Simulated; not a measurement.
# C3H2F4: one molecule under many settings, part 2 of 2

Gaussian basis; the settings change from run to run. The steps go on from the part before.

**7. B3LYP/pcseg-2**

Set apart from the defaults: atoms shaken by 0.15 Å, density fitting with def2-universal-jkfit, D4 dispersion.

in.yaml reads:

```yaml
crystal:
  periodic: [false, false, false]
  atoms:
    - {symbol: F, position_ang: [-0.907827, -1.640153, -0.097724]}
    - {symbol: C, position_ang: [-0.064715, -0.986458, -0.279512]}
    - {symbol: C, position_ang: [-0.106846, 0.295495, 0.244525]}
    - {symbol: F, position_ang: [-0.008538, 0.248496, 1.599003]}
    - {symbol: C, position_ang: [0.077244, 1.431361, -0.280869]}
    - {symbol: F, position_ang: [0.060721, 1.235763, -1.647852]}
    - {symbol: F, position_ang: [-0.088662, 2.320458, 0.495296]}
    - {symbol: H, position_ang: [0.202090, -0.991026, -1.191022]}
    - {symbol: H, position_ang: [1.136925, -1.661871, 0.172286]}
basis:
  gaussian: {orbitals: pcseg-2, fitting: {mean_field: def2-universal-jkfit}}
hamiltonian: {xc: {name: B3LYP}, dispersion: d4}
output: {forces: true}
```

Launch:

```
$ dft run in.yaml --threads 4 --pin off --events-out ev --progress --plain --max-ram 10444MiB
```

The log of the run (excerpt; [...] marks lines left out):

```text
Functional definition: B3LYP
  name "B3LYP"
  cite "Stephens, Devlin, Chabalowski & Frisch, J. Phys. Chem. 98, 11623 (1994) doi:10.1021/j100096a001"
  cite "Becke, Phys. Rev. A 38, 3098 (1988) doi:10.1103/PhysRevA.38.3098"
  cite "Lee, Yang & Parr, Phys. Rev. B 37, 785 (1988) doi:10.1103/PhysRevB.37.785"
  cite "Vosko, Wilk & Nusair, Can. J. Phys. 58, 1200 (1980) doi:10.1139/p80-159"
[...]
569 factors; integrals over basis functions are off by at most 1.3e0 eV
[...]
mean field -14008.86658013 eV, -514.8163512689 hartree, gradient 4.3e-5 eV, S^2 0.000000; 0 other end points of the search recorded, 0 dependent functions left out
[...]
reference -14008.86682835 eV, -514.8163603910 hartree; 28, 28 occupied and 210, 210 virtual orbitals, 569 factors
Total energy: -14009.14568900 eV, -514.8266083306 hartree
Atom 0 at    -0.907827    -1.640153    -0.097724 Å, force   -20.906026   -15.886325     5.262106 eV/Å
Atom 1 at    -0.064715    -0.986458    -0.279512 Å, force    20.378706     9.323158     0.015376 eV/Å
Atom 2 at    -0.106846     0.295495     0.244525 Å, force     1.637848    -2.481033     4.156242 eV/Å
Atom 3 at    -0.008538     0.248496     1.599003 Å, force    -0.756306     0.230280     0.989556 eV/Å
Atom 4 at     0.077244     1.431361    -0.280869 Å, force    -0.474793    -6.614476    -5.125258 eV/Å
Atom 5 at     0.060721     1.235763    -1.647852 Å, force     0.197816     3.474883    -0.145011 eV/Å
Atom 6 at    -0.088662     2.320458     0.495296 Å, force    -0.145262     9.488138     2.520883 eV/Å
Atom 7 at     0.202090    -0.991026    -1.191022 Å, force     2.317808     0.632811    -7.176461 eV/Å
Atom 8 at     1.136925    -1.661871     0.172286 Å, force    -2.249791     1.832563    -0.497433 eV/Å
Dipole moment:    -0.065656     0.189682    -0.250513 e Å
```

Run time: 2.8 s. Hardware: 4 threads of Intel Xeon Platinum 8175M at 2.50GHz, shared host.

Largest force 26.779 eV/Å, dipole 1.54 D.

**8. r2SCAN/def2-TZVPD**

Set apart from the defaults: the search for lower states set to light.

in.yaml reads:

```yaml
crystal:
  periodic: [false, false, false]
  atoms:
    - {symbol: F, position_ang: [-1.100203, -1.811753, -0.193683]}
    - {symbol: C, position_ang: [0.107053, -1.135220, -0.187703]}
    - {symbol: C, position_ang: [-0.019429, 0.170429, 0.484162]}
    - {symbol: F, position_ang: [-0.146428, 0.146268, 1.816039]}
    - {symbol: C, position_ang: [-0.011670, 1.347566, -0.125747]}
    - {symbol: F, position_ang: [0.098665, 1.495416, -1.423512]}
    - {symbol: F, position_ang: [-0.102828, 2.497048, 0.485326]}
    - {symbol: H, position_ang: [0.433471, -0.998294, -1.220029]}
    - {symbol: H, position_ang: [0.829869, -1.757660, 0.348146]}
basis:
  gaussian: {orbitals: def2-TZVPD}
hamiltonian: {xc: {name: r2SCAN}}
scf: {lower_state_search: light}
```

The command is unchanged.

The log of the run:

```text
Functional definition: r2SCAN
  name "r2SCAN"
  cite "Furness, Kaplan, Ning, Perdew & Sun, J. Phys. Chem. Lett. 11, 8208 (2020) doi:10.1021/acs.jpclett.0c02405"
  cite "Furness, Kaplan, Ning, Perdew & Sun, J. Phys. Chem. Lett. 11, 9248 (2020) doi:10.1021/acs.jpclett.0c03077"
  parent r2scan
  parameter k0 = 0.174
  parameter k1 = 0.065
  parameter a1 = 4.9479
  exchange = r2scan_x(k0 = k0, k1 = k1, a1 = a1)
  correlation = r2scan_c
1412 factors; their error is unknown
mean field evaluation 1: about -14004.9766 eV, gradient 4.9e1 eV
mean field evaluation 2: about -14001.2425 eV, gradient 6.1e1 eV
mean field evaluation 4: about -14009.4913 eV, gradient 3.6e0 eV
mean field evaluation 8: about -14009.5187 eV, gradient 2.2e-1 eV
mean field evaluation 16: about -14009.4873 eV, gradient 2.3e-3 eV
mean field -14009.48727187 eV, -514.8391612696 hartree, gradient 1.3e-5 eV, S^2 0.000000; 0 other end points of the search recorded, 0 dependent functions left out
reference -14009.48729469 eV, -514.8391621083 hartree; 28, 28 occupied and 261, 261 virtual orbitals, 1412 factors
Total energy: -14009.48729469 eV, -514.8391621083 hartree
```

Wall time 5.5 s (4 threads of Intel Xeon Platinum 8175M at 2.50GHz, shared host).

**9. wPBEh/def2-TZVPP**

This run has atoms shaken by 0.03 Å, relativity set to scalar.

in.yaml reads:

```yaml
crystal:
  periodic: [false, false, false]
  atoms:
    - {symbol: F, position_ang: [-1.127804, -1.840846, -0.199344]}
    - {symbol: C, position_ang: [0.096888, -1.173778, -0.172187]}
    - {symbol: C, position_ang: [-0.041300, 0.195876, 0.474571]}
    - {symbol: F, position_ang: [-0.109929, 0.149489, 1.813861]}
    - {symbol: C, position_ang: [0.015370, 1.341847, -0.133819]}
    - {symbol: F, position_ang: [0.043845, 1.500649, -1.418533]}
    - {symbol: F, position_ang: [-0.125110, 2.502377, 0.492953]}
    - {symbol: H, position_ang: [0.431188, -0.961758, -1.212587]}
    - {symbol: H, position_ang: [0.773673, -1.744305, 0.311386]}
basis:
  gaussian: {orbitals: def2-TZVPP}
hamiltonian: {xc: {name: wPBEh}, pseudopotentials: {relativity: scalar}}
output: {forces: true}
```

The command is unchanged.

The log of the run (excerpt; [...] marks lines left out):

```text
Functional definition: wPBEh
  name "wPBEh"
  cite "Heyd, Scuseria & Ernzerhof, J. Chem. Phys. 118, 8207 (2003) doi:10.1063/1.1564060"
  cite "Krukau, Vydrov, Izmaylov & Scuseria, J. Chem. Phys. 125, 224106 (2006) doi:10.1063/1.2404663"
  cite "Heyd & Scuseria, J. Chem. Phys. 120, 7274 (2004) doi:10.1063/1.1668634"
  cite "Ernzerhof & Perdew, J. Chem. Phys. 109, 3313 (1998) doi:10.1063/1.476928"
  cite "Perdew, Burke & Ernzerhof, Phys. Rev. Lett. 77, 3865 (1996) doi:10.1103/PhysRevLett.77.3865"
  parent pbe
[...]
1282 factors; their error is unknown
95 factors; integrals over basis functions are off by at most 2.1e-7 eV
[...]
mean field -14012.80273860 eV, -514.9610024249 hartree, gradient 1.6e-5 eV, S^2 0.000000; 0 other end points of the search recorded, 0 dependent functions left out
[...]
reference -14012.80276688 eV, -514.9610034641 hartree; 28, 28 occupied and 217, 217 virtual orbitals, 1282 factors
Total energy: -14012.80276688 eV, -514.9610034641 hartree
Relativity: scalar
Atom 0 at    -1.127804    -1.840846    -0.199344 Å, force     0.530391     0.238696     0.037470 eV/Å
Atom 1 at     0.096888    -1.173778    -0.172187 Å, force    -2.550319     3.509334    -2.358712 eV/Å
Atom 2 at    -0.041300     0.195876     0.474571 Å, force     0.454235    -3.105871     0.831210 eV/Å
Atom 3 at    -0.109929     0.149489     1.813861 Å, force    -0.120948     0.308729    -0.029516 eV/Å
Atom 4 at     0.015370     1.341847    -0.133819 Å, force    -0.794143     1.972797     0.280003 eV/Å
Atom 5 at     0.043845     1.500649    -1.418533 Å, force     0.227217     0.045721    -0.722263 eV/Å
Atom 6 at    -0.125110     2.502377     0.492953 Å, force     0.307563    -0.499075    -0.286404 eV/Å
Atom 7 at     0.431188    -0.961758    -1.212587 Å, force    -0.266448    -0.529691     0.492867 eV/Å
Atom 8 at     0.773673    -1.744305     0.311386 Å, force     2.212453    -1.940641     1.755345 eV/Å
Dipole moment:     0.357438    -0.035716    -0.198132 e Å
```

It took 5 s on 4 threads of Intel Xeon Platinum 8175M at 2.50GHz, shared host; peak memory 0.7 GiB.

Largest force 4.938 eV/Å, dipole 1.97 D.

**10. MP2/ANO-RCC-VTZP**

Set apart from the defaults: a point charge of -1.00 e beside it, relativity set to scalar.

in.yaml reads:

```yaml
crystal:
  periodic: [false, false, false]
  atoms:
    - {symbol: F, position_ang: [-1.100203, -1.811753, -0.193683]}
    - {symbol: C, position_ang: [0.107053, -1.135220, -0.187703]}
    - {symbol: C, position_ang: [-0.019429, 0.170429, 0.484162]}
    - {symbol: F, position_ang: [-0.146428, 0.146268, 1.816039]}
    - {symbol: C, position_ang: [-0.011670, 1.347566, -0.125747]}
    - {symbol: F, position_ang: [0.098665, 1.495416, -1.423512]}
    - {symbol: F, position_ang: [-0.102828, 2.497048, 0.485326]}
    - {symbol: H, position_ang: [0.433471, -0.998294, -1.220029]}
    - {symbol: H, position_ang: [0.829869, -1.757660, 0.348146]}
basis:
  gaussian: {orbitals: ANO-RCC-VTZP, point_charges: [{charge: -1.00, position_ang: [4.057, 0.876, -0.043]}]}
hamiltonian: {xc: {name: HF}, pseudopotentials: {relativity: scalar}}
correlation: {method: mp2}
```

Same command.

The log of the run:

```text
Functional definition: HF
  name "HF"
  cite "Fock, Z. Phys. 61, 126 (1930) doi:10.1007/BF01340294"
  parent pbe
  exchange = exact_x
  correlation = 0
1442 factors; integrals over basis functions are off by at most 1.2e-3 eV
mean field evaluation 1: about -13958.2396 eV, gradient 4.4e1 eV
mean field evaluation 2: about -13958.4435 eV, gradient 4.4e1 eV
mean field evaluation 4: about -13962.3339 eV, gradient 4.5e0 eV
mean field evaluation 8: about -13962.4064 eV, gradient 4.1e-1 eV
mean field -13962.40722367 eV, -513.1090014105 hartree, gradient 5.2e-6 eV, S^2 0.000000; 0 other end points of the search recorded, 0 dependent functions left out
7 core orbitals not correlated: weight in the atoms' cores, before any rotation towards them, 1.000 or more for the frozen orbitals, at most 0.000 for the correlated occupied ones
reference -13962.40722367 eV, -513.1090014105 hartree; 21, 21 occupied and 210, 210 virtual orbitals, 1442 factors
second order -39.96356056 eV of doubles, -0.00000000 eV of singles
Total energy: -14002.37078423 eV, -514.5776351728 hartree
Relativity: scalar
```

It took 11 s on 4 threads of Intel Xeon Platinum 8175M at 2.50GHz, shared host; peak memory 0.72 GiB.

**11. The runs in one table**

```csv
level,charge,multiplicity,geometry,functions,energy (eV),time
PBE-QIDH/cc-pVTZ,0,3,relaxed,238,-13994.436,88 s
B97/cc-pVTZ-DK,0,3,relaxed,238,-14016.412,12 s
PBE/def2-SVPD,1,2,relaxed,168,-13976.035,13 s
B2PLYP/def2-TZVPP,0,1,"relaxed, point charge",245,-14007.628,15 s
B2PLYP/cc-pVTZ-DK,-1,2,relaxed,238,-14014.842,22 s
B3LYP/pcseg-2,0,1,shaken,238,-14009.146,2.8 s
r2SCAN/def2-TZVPD,0,1,relaxed,289,-14009.487,5.5 s
wPBEh/def2-TZVPP,0,1,shaken,245,-14012.803,5 s
MP2/ANO-RCC-VTZP,0,1,"relaxed, point charge",238,-14002.371,11 s
```

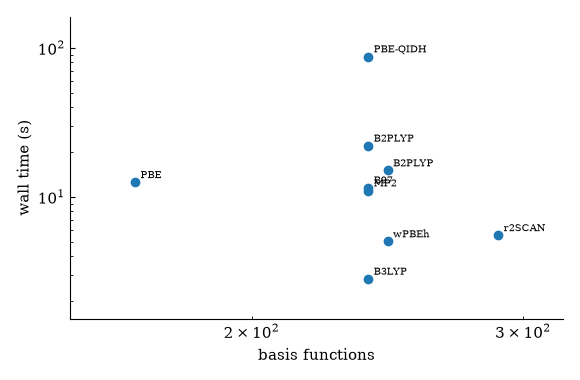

Wall time against the number of basis functions (shared host).

**12. What came out**

This closing draws on all 2 parts.

```
quantity                   value
    runs                       9
quickest    B3LYP/pcseg-2, 2.8 s
 slowest  PBE-QIDH/cc-pVTZ, 88 s
```

**Reading.** The runs differ in state or geometry as well as level, so their energies can't be set against each other. Run time spans a factor of 31, from B3LYP/pcseg-2 to PBE-QIDH/cc-pVTZ. The jobs differ in tasks and options as well as level.
